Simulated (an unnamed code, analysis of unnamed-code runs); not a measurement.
# Preparing LaNbO4 (C2/c) as a host crystal, part 2 of 2

Aim: the runs on the perfect crystal LaNbO4 (C2/c) that a defect calculation needs first.

unnamed code; plane-wave PAW DFT, LDA; relaxation of the host's cell and atoms (the session's first sound run).

So far. Step 3 (Dielectric tensors of the host): The principal values of the electronic dielectric tensor are 4.81, 4.83 and 5.38. The principal values of the static dielectric tensor are 15.07, 15.92 and 33.38.

## (7) Defect free supercell relaxed from displaced atoms

This step: plane-wave PAW DFT, LDA; relaxation of the defect-free supercell from random displacements, a test of the host's stability (unnamed code).

File pristine.rattled/input.yaml:

```yaml
crystal:
  lattice:
    - [7.1576583711, -11.266755098, 0.0692910894]
    - [7.1576583711, 11.266755098, 0.0692910894]
    - [-13.1987902342, 0.0, 15.5604322216]
  atoms:
    - { symbol: La, position: [0.3157255232, 0.1842744768, 0.1875] }
    - { symbol: La, position: [0.1842744768, 0.3157255232, 0.0625] }
    - { symbol: Nb, position: [0.0490637395, 0.4509362605, 0.1875] }
    - { symbol: Nb, position: [0.4509362605, 0.0490637395, 0.0625] }
    - { symbol: O, position: [0.3992329524, 0.3687546099, 0.0754972292] }
    - { symbol: O, position: [0.1312453901, 0.1007670476, 0.0495027708] }
    - { symbol: O, position: [0.1007670476, 0.1312453901, 0.1745027708] }
    - { symbol: O, position: [0.3687546099, 0.3992329524, 0.2004972292] }
    - { symbol: O, position: [0.0281288924, 0.32257047, 0.209503454] }
    - { symbol: O, position: [0.17742953, 0.4718711076, 0.165496546] }
    - { symbol: O, position: [0.4718711076, 0.17742953, 0.040496546] }
    - { symbol: O, position: [0.32257047, 0.0281288924, 0.084503454] }
    - { symbol: La, position: [0.3157255232, 0.1842744768, 0.4375] }
    - { symbol: La, position: [0.1842744768, 0.3157255232, 0.3125] }
    - { symbol: Nb, position: [0.0490637395, 0.4509362605, 0.4375] }
    - { symbol: Nb, position: [0.4509362605, 0.0490637395, 0.3125] }
    - { symbol: O, position: [0.3992329524, 0.3687546099, 0.3254972292] }
    - { symbol: O, position: [0.1312453901, 0.1007670476, 0.2995027708] }
    - { symbol: O, position: [0.1007670476, 0.1312453901, 0.4245027708] }
    - { symbol: O, position: [0.3687546099, 0.3992329524, 0.4504972292] }
    - { symbol: O, position: [0.0281288924, 0.32257047, 0.459503454] }
    - { symbol: O, position: [0.17742953, 0.4718711076, 0.415496546] }
    - { symbol: O, position: [0.4718711076, 0.17742953, 0.290496546] }
    - { symbol: O, position: [0.32257047, 0.0281288924, 0.334503454] }
    - { symbol: La, position: [0.3157255232, 0.1842744768, 0.6875] }
    - { symbol: La, position: [0.1842744768, 0.3157255232, 0.5625] }
    - { symbol: Nb, position: [0.0490637395, 0.4509362605, 0.6875] }
    - { symbol: Nb, position: [0.4509362605, 0.0490637395, 0.5625] }
    - { symbol: O, position: [0.3992329524, 0.3687546099, 0.5754972292] }
    - { symbol: O, position: [0.1312453901, 0.1007670476, 0.5495027708] }
[... 156 atom lines left out ...]
    - { symbol: O, position: [0.6007670476, 0.6312453901, 0.9245027708] }
    - { symbol: O, position: [0.8687546099, 0.8992329524, 0.9504972292] }
    - { symbol: O, position: [0.5281288924, 0.8225704701, 0.959503454] }
    - { symbol: O, position: [0.6774295299, 0.9718711076, 0.915496546] }
    - { symbol: O, position: [0.9718711076, 0.6774295299, 0.790496546] }
    - { symbol: O, position: [0.8225704701, 0.5281288924, 0.834503454] }
basis:
  ecutwfc: 420
  xc_grid: 2
hamiltonian:
  xc: lda
kpoints:
  mp_grid: { grid: [1, 1, 1] }
scf:
  occupations: { method: fermi_dirac, width: 0.01 }
  max_iter: 80
output:
  forces: true
relax:
  f_tol: 0.01
  max_steps: 120
  random_displacement: { amplitude: 0.08, seed: 57 }
checkpoint:
  write: "../pristine.rattled.run"
  compress: false
  write_wavefunctions: false
  write_every: 100000
```

Started as:

```
dft run input.yaml --threads 12 --pin off --max-ram 56524MiB --backend cuda --events-out ev --progress --plain --runs-dir out --max-vram 78GiB
```

Log:

```text
[...]
Crystal: 192 atoms, lattice volume = 2530.306 Å³
Basis set: ecut = 420 eV, 49379 PW (Γ), exchange–correlation on 180×180×288 points (8 copies of the dense FFT grid, shifted against one another)
Bands: 960, of which v1, the nominal top of the filled ones, is band 768 counted from 1 (767 counted from 0)
[...]
k-points: 1
[...]
relax step   1: F+E_penalty+E_count = -407957.50921061 eV  Δ(F+E_penalty+E_count) = +0.000e0 eV  max|allowed force component| = 4.347e0 eV/Å  Δτ_max = 0.0000 Å  (10 SCF iters, dr2 threshold 2.50e-6 eV [...]
[...]
SCF iter   2: F=—  HF=-407965.421414 eV  |F-HF|=—  |Δ(HF+E_count)|=    1.44e0  Δρ=8.13e-3  dr2=1.30e0  ethr=4.46e-4  ⟨swp⟩=5.0  Hψ=1208  notcnv=0  defer=181
[...]
SCF iter   7: F=-407965.015364 eV  HF=-407965.015406 eV  |F-HF|=4.13e-5  |Δ(HF+E_count)|=   3.42e-5  Δρ=5.24e-5  dr2=7.43e-5  ethr=6.51e-9  ⟨swp⟩=3.0  Hψ=3049  notcnv=0
SCF 2 converged in 7 iterations: F = -407965.015364 eV  dr2 = 7.43e-5
[...]
SCF 5 converged in 7 iterations: F = -407968.051926 eV  dr2 = 1.06e-8
[...]
relax step   5: F+E_penalty+E_count = -407968.05192600 eV  Δ(F+E_penalty+E_count) = -8.964e-4 eV  max|allowed force component| = 5.831e-3 eV/Å  Δτ_max = 0.0036 Å  (7 SCF iters, accepted)
SCF converged after 7 iterations
[...]
```

Wall time 7.4 s (1 × NVIDIA GB200 with 12 threads of Arm Neoverse V2, shared host); peak memory 1.6 GiB.

Relaxation path:

| step | energy less that of the first step (eV) | largest force component (eV/Å) |
| --- | --- | --- |
| 1 | 0.0000 | 4.3468 |
| 2 | -7.5062 | 1.9293 |
| 3 | -10.4684 | 0.2784 |
| 4 | -10.5418 | 0.0219 |
| 5 | -10.5427 | 0.0058 |

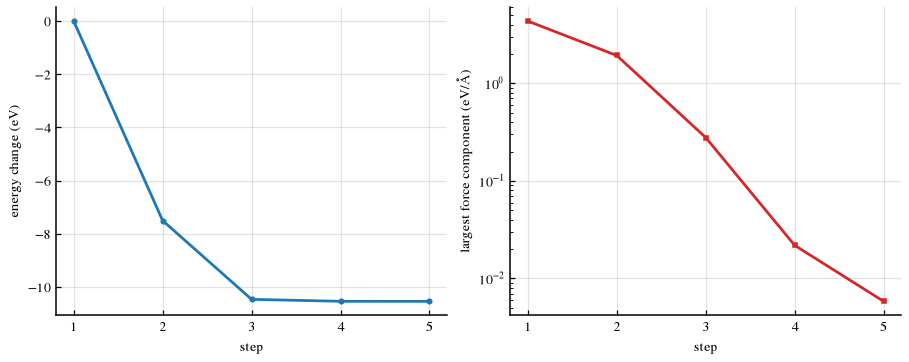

Energy and largest force along the relaxation.

The relaxation ends 55 meV an atom lower than the displaced start, with a largest force component of 0.0058 eV/Å.

## (8) Results

- primitive cell vectors, lengths: 6.674, 6.674, 5.101 Å
- electronic dielectric constant: principal values (4.81, 4.83, 5.38)
- static dielectric constant: principal values (15.07, 15.92, 33.38)
- gap on the k-mesh of the response run (PBEsol): 3.61 eV
- supercell relaxed in its symmetry less the displaced and relaxed one: 0.000 eV
- energy an atom at the zone centre alone less that on the dense mesh: 0.001 eV

Step 7: The energy fell by 10.543 eV from the randomly displaced start; the atoms end within 0.005 Å of the sites as typed, once the mean shift is taken out. The displaced cell ends within 0.01 eV of the symmetric one relaxed in its symmetry, so no lower structure shows in this supercell. The k-mesh can miss the band edges, so this gap is an upper bound at this level. All at zero temperature.

[Logs are printed without paths, hosts, clocks, repeated set-up lines and the standing remarks that a program may print on its own settings, such as how far it seeks lower states.]

[Hosts, paths, dates, database ids (printed as entryN), source tags and the programs' standing remarks are cut or masked in the printed files.]

[Runs of the host that timed out are not shown.]

[For some hosts the program warned that the k-mesh of the response run may be too coarse for force constants and the static dielectric constant; such warnings are not always shown.]
